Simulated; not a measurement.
# Capture of an electron: V_C(2) in CaC₂

A C vacancy (V_C(2)) in CaC₂ (C2/m), in a supercell of 108 atoms. It takes up an electron and goes from charge +1 to 0, without light: the energy goes into the lattice (PBEsol curves).

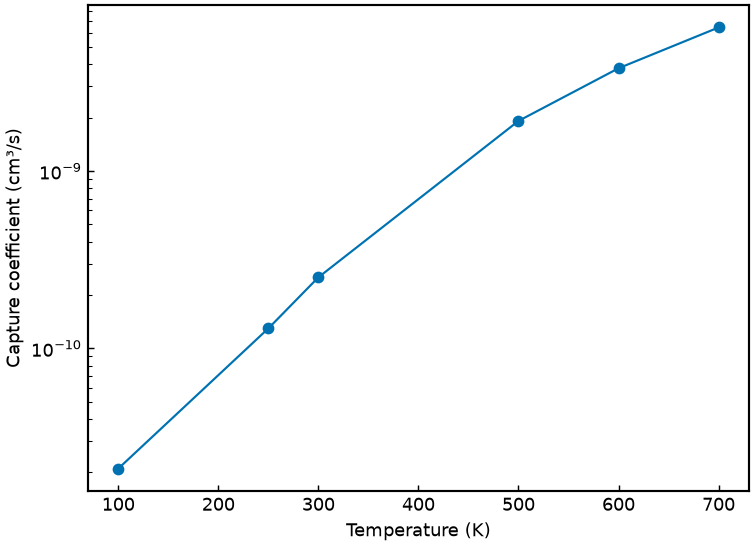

At 300 K the coefficient is 2.5 × 10⁻¹⁰ cm³/s. With 1 × 10¹⁶ such defects per cm³ a free electron would last about 4.0 × 10⁻⁷ s if nothing else caught it; capture with light isn't counted. From 100 to 700 K it changes by a factor of 310, upwards, as is usual for capture by vibrations. The rate allows for one effective coordinate of the defect and for a long-range polar vibration of the host, which can carry much of it. In PBEsol each capture sets 1.33 eV free, which goes into vibrations; as the gap is too small there, the true figure may well be larger. Such rates depend exponentially on the curves, so errors of a power of ten or more are common, and a semilocal functional misplaces the level. Whether CaC₂ takes this structure at room conditions isn't tested here.

Values given without a source come from calculations.

Wall times in the study that this comes from, which may hold more runs than are used here, all on 4 threads of Intel Xeon 6975P-C (Granite Rapids), shared host:

| run | level | formula | atoms | charge | k-mesh | cutoff | runs | wall time |
| --- | --- | --- | --- | --- | --- | --- | --- | --- |
| SCF | PBEsol | CaC2 | 6 | 0 | 8×8×4 | 420 eV | 1 | 0.97 s |
| SCF | PBEsol | CaC2 | 108 | 0 | 1×1×1 | 420 eV | 1 | 5.2 s |
| relaxation of atoms | PBEsol | CaC2 | 108 | 0 | 1×1×1 | 420 eV | 2 | 14 to 28 s each |
| relaxation of atoms | PBEsol, spin-polarised | Ca36C71 | 107 | 0 to +1 | 1×1×1 | 420 eV | 2 | 1.8 to 4.5 min each |
| relaxation of atoms | PBEsol | Ca36C71 | 107 | 0 | 1×1×1 | 420 eV | 1 | 93 s |
| relaxation of atoms | PBEsol | CaC2 | 6 | 0 | 3×3×2 | 420 eV | 1 | 0.68 s |
| SCF and fields at the nuclei, from a saved state | PBEsol, spin-polarised | Ca36C71 | 107 | 0 to +1 | 1×1×1 | 420 eV | 2 | 20 to 21 s each |
| SCF, from a saved state | PBEsol | Ca36C71 | 107 | 0 | 1×1×1 | 420 eV | 2 | 8.8 to 16 s each |
| SCF and bands | PBEsol | CaC2 | 6 | 0 | 3×3×2 to 8×8×4 | 420 eV | 2 | 2.6 to 3.5 s each |
| SCF, from a saved state | PBEsol, spin-polarised | Ca36C71 | 107 | 0 to +1 | 1×1×1 | 420 eV to 820 eV | 14 | 10 s to 1.7 min each |
| SCF | PBEsol, spin-polarised | Ca36C71 | 107 | 0 | 1×1×1 | 820 eV | 1 | 1.7 min |
| SCF and states at listed k-points, from a saved state | PBEsol | CaC2 | 6 | 0 | 8×8×4 | 420 eV | 1 | 0.83 s |
| capture-carriers (post-processing) | PBEsol | Ca36C71 | 107 | 0 | – | – | 1 | 0.59 s |

Each time is that of one step. Some steps read the files of earlier runs, which need not all be listed here.
